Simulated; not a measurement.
## Run report: Sr2VWO6, single-point calculation (part 1 of 2)

- system: Sr2VWO6 (Fm-3m, 10 atoms in the cell)
- method: DFT PBE+U, scalar-relativistic, plane waves, PAW, Ueff = 3.25 eV on V d; Ueff = 6.2 eV on W d, spin-polarised

The structure derives from a Materials Project entry. Figures and captions count atoms from 1; the log counts them from 0 in places.

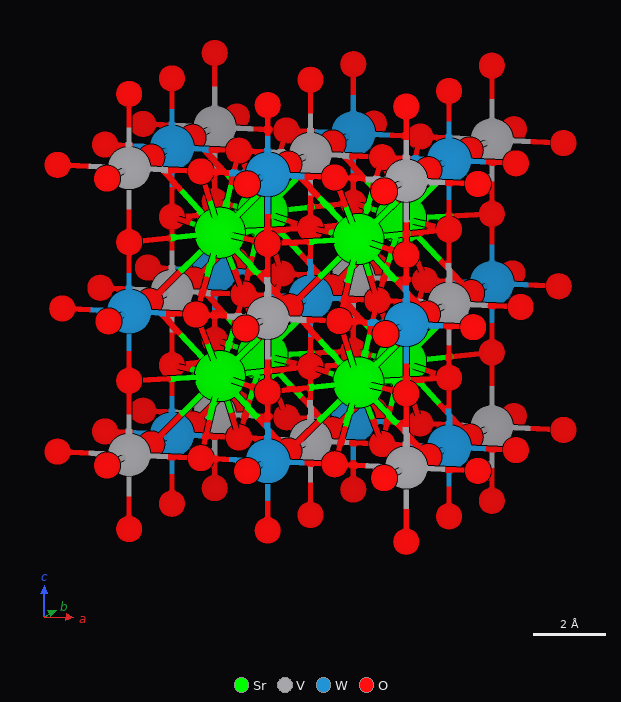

Fig. 1: The structure as given in the input (ball-and-stick view of the cell 4 times as large as that of the calculation, set on its symmetry axes, seen slightly off an axis; bonded neighbours outside the cell are drawn too). An atom can appear more than once, as a periodic image.

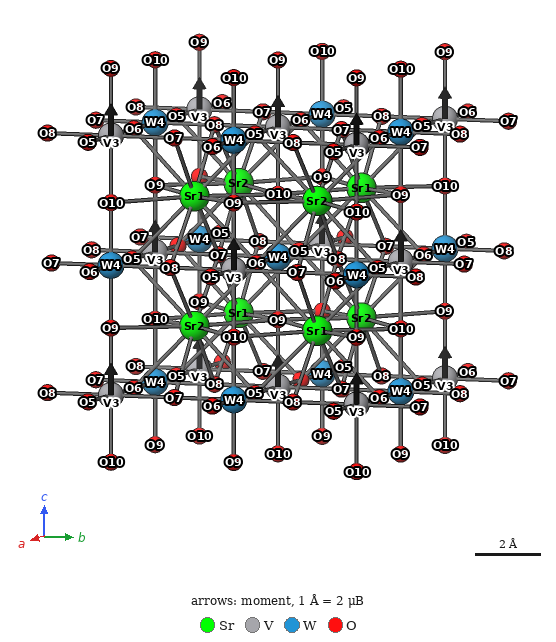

Fig. 2: Magnetic moments of the sites as black arrows (ball-and-stick view of the cell 4 times as large as that of the calculation, set on its symmetry axes, seen slightly off an axis; bonded neighbours outside the cell are drawn too; atoms are numbered from 1 in the order of the input); small moments hardly show. The run is collinear, so the axis drawn is arbitrary. Site moments: V3 (2.04 μB); W4 (0.21 μB). They are counted near the atoms and needn't add up to the moment of the cell.

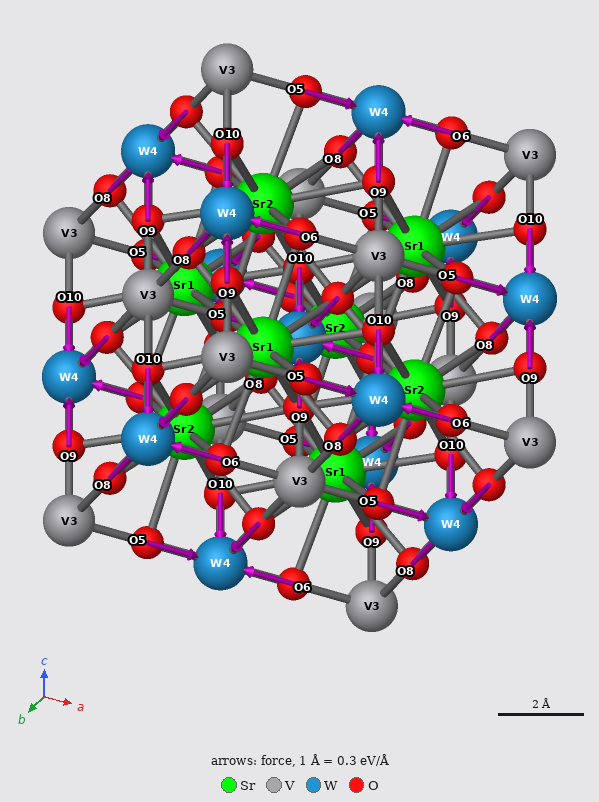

Fig. 3: Forces on the atoms as pink arrows (ball-and-stick view of the cell 4 times as large as that of the calculation, set on its symmetry axes, seen at an oblique angle; atoms are numbered from 1 in the order of the input). The largest act on all 6 O atoms (0.41 eV/Å). The geometry is not a stationary point of this energy.

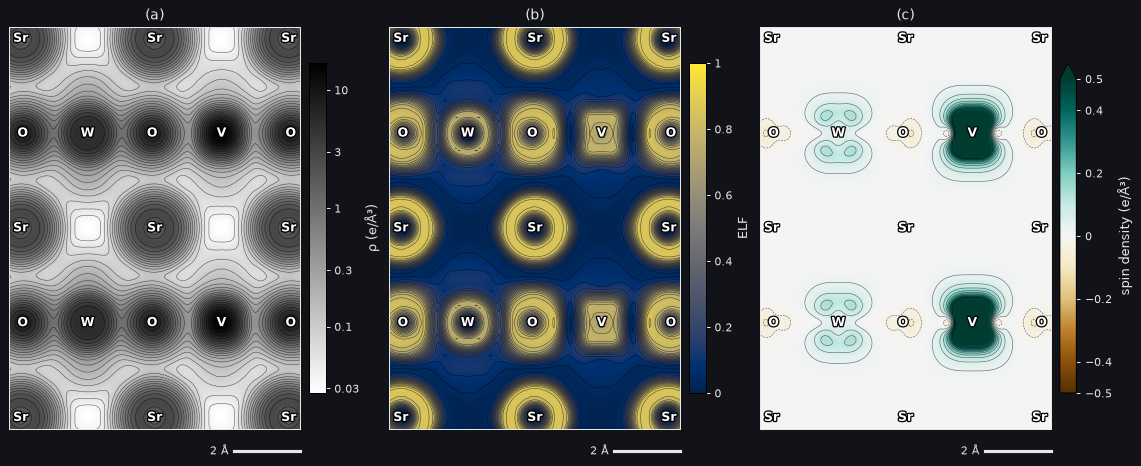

Fig. 4: (a) valence electron density; (b) ELF; (c) spin density on the (101) plane of the conventional cell. The section cuts through Sr, V, W and O sites. W–O (1.95 Å): ρ at the midpoint is about 1 e/Å³; the ELF peaks at about 0.80 in the valence shell of O, 0.6 Å from its nucleus, and drops to about 0.25 between the two atoms. V–O (2.09 Å): ρ is about 0.42 e/Å³ halfway; the ELF is about 0.10 at the midpoint. Away from the nuclei the density in this plane falls to 0.03 e/Å³ at its lowest. The strong features right at Sr, V and W lie inside the PAW spheres (semicore, d or f shells) and say nothing about bonding. The cell of the calculation (10 atoms) carries 3.0 μB net. Core electrons are frozen (PAW), so the fields are smoothed inside the atomic spheres.

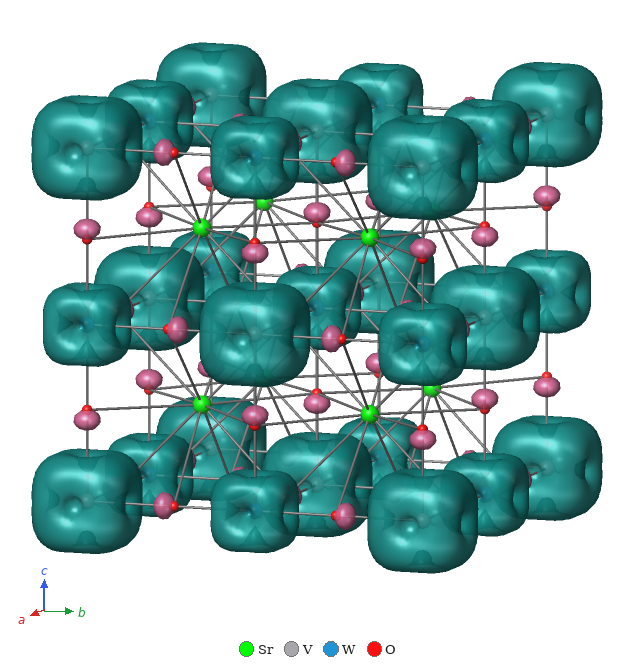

Fig. 5: Isosurfaces of the spin density (up minus down) at +0.04 (teal) and −0.04 e/Å³ (pink), seen slightly off an axis. Sticks mark near contacts. The outline is the cell set on symmetry axes. The cell of the calculation (10 atoms) carries 3.0 μB net.

The input that produced these results follows, with the program's output.

**Input**
```yaml
crystal:
  lattice:
    - [0.0, 4.04232099, 4.04232099]
    - [4.04232099, 0.0, 4.04232099]
    - [4.04232099, 4.04232099, 0.0]
  atoms:
    - { symbol: Sr, position: [0.25, 0.25, 0.25] }
    - { symbol: Sr, position: [0.75, 0.75, 0.75] }
    - { symbol: V, position: [0.0, 0.0, 0.0], spin: 2.0 }
    - { symbol: W, position: [0.5, 0.5, 0.5], spin: 1.0 }
    - { symbol: O, position: [0.74146709, 0.25853291, 0.25853291] }
    - { symbol: O, position: [0.25853291, 0.74146709, 0.74146709] }
    - { symbol: O, position: [0.25853291, 0.74146709, 0.25853291] }
    - { symbol: O, position: [0.74146709, 0.25853291, 0.74146709] }
    - { symbol: O, position: [0.25853291, 0.25853291, 0.74146709] }
    - { symbol: O, position: [0.74146709, 0.74146709, 0.25853291] }
magnetization:
  spin_polarized: true
basis:
  ecutwfc: 420
  fft_grid_basis: typed
kpoints:
  mp_grid: { grid: [6, 6, 6] }
hamiltonian:
  xc: pbe
  hubbard:
    sites: [{ species: V, l: d, u_eff: 3.25 }, { species: W, l: d, u_eff: 6.2 }]
  pseudopotentials: { kind: paw }
scf:
  occupations: { method: gaussian, width: 0.05 }
output:
  forces: true
  stress: true
  eigenvalues: true
  bader: true
  write_density: true
  volumetric_format: npy
  populations: true
  elf: true
```

Run as:
```bash
dft run input.yaml --threads 2 --pin off --max-ram 4096MiB --backend cpu --events-out ev --progress --plain --runs-dir out
```

**Output**
```
Sr: projections on atomic orbitals take those of the free atom [Ar 3d10] 4s2 4p6 5s2, of charge +0.00 (hamiltonian.pseudopotentials.projection_atoms); the dataset's partial waves leave at most 2.8e-6 of an orbital's norm unspanned inside its sphere
V: projections on atomic orbitals take those of the free atom [Ne] 3s2 3p6 3d3 4s2, of charge +0.00 (hamiltonian.pseudopotentials.projection_atoms); the dataset's partial waves leave at most 5.8e-7 of an orbital's norm unspanned inside its sphere
W: projections on atomic orbitals take those of the free atom [Kr 4d10 4f14] 5s2 5p6 5d4 6s2, of charge +0.00 (hamiltonian.pseudopotentials.projection_atoms); the dataset's partial waves leave at most 6.5e-5 of an orbital's norm unspanned inside its sphere
O: projections on atomic orbitals take those of the free atom [He] 2s2 2p4, of charge +0.00 (hamiltonian.pseudopotentials.projection_atoms); the dataset's partial waves leave at most 1.9e-8 of an orbital's norm unspanned inside its sphere
Engine: dft, aarch64-unknown-linux-gnu
Pseudopotentials: kind: paw
Pseudopotential: Sr, paw, valence charge 10, recommended cutoff 420 eV (normal), Sr.paw
Pseudopotential: V, paw, valence charge 13, recommended cutoff 420 eV (normal), V.paw
Pseudopotential: W, paw, valence charge 14, recommended cutoff 420 eV (normal), W.paw
Pseudopotential: O, paw, valence charge 6, recommended cutoff 420 eV (normal), O.paw
Functional definition: PBE
  parameter kappa = 0.804
  parameter beta = 0.06672455060314922
  exchange = pbe_x(kappa = kappa, mu = beta*pi^2/3)
  correlation = pbe_c(beta = beta)
Crystal: 10 atoms, lattice volume = 132.106 Å³
Basis set: ecut = 420 eV, 2637 PW (Γ), exchange–correlation on 80×80×80 points (8 copies of the dense FFT grid, shifted against one another)
Bands: 53, of which v1, the nominal top of the filled ones, is band 42 counted from 1 (41 counted from 0)
Symmetry: 48 space group operations
Space group: Fm-3m (ITA 225), of the structure as read, at distance tolerance 5.1e-5 Å
Magnetic group: BNS 225.116 (UNI 1618), of the structure as read, at distance tolerance 5.1e-5 Å
k-points: 16 of 216
Non-local potential: Sr, projectors of the file, l = 0: 3, l = 1: 2, l = 2: 2
Non-local potential: V, projectors of the file, l = 0: 3, l = 1: 2, l = 2: 3, l = 3: 1
Non-local potential: W, projectors of the file, l = 0: 3, l = 1: 2, l = 2: 2, l = 3: 1
Non-local potential: O, projectors of the file, l = 0: 2, l = 1: 2, l = 2: 1
PAW form: soft (Blöchl's): semilocal exchange-correlation on the pseudo side does not see the compensation charge
PAW one-centre angular grid: Sr, 110 points (default); XC on 64 Gauss nodes
PAW one-centre angular grid: V, 590 points (default); XC on 64 Gauss nodes
PAW one-centre angular grid: W, 590 points (default); XC on 64 Gauss nodes
PAW one-centre angular grid: O, 110 points (default); XC on 64 Gauss nodes
Initial density: superposition of atomic densities (chi_scale 0.1, normalization cell, long waves kept (reshape's long-wave potential 0.02 eV rms))
Starting moments: Σ|m| = 3 μB on 2 of 10 sites
Initial wavefunctions: pseudopotential atomic-orbital guess
Functional: x = pbe(κ = 0.804, μ = 0.2195149727645171), c = pbe(β = 0.06672455060314922)
```

A run of the calculation behind this (10 atoms in its input) needed 4.6 min on 2 threads of Arm Neoverse N1, with a peak memory of 1.4 GiB. The host was shared, and the program was a development build.
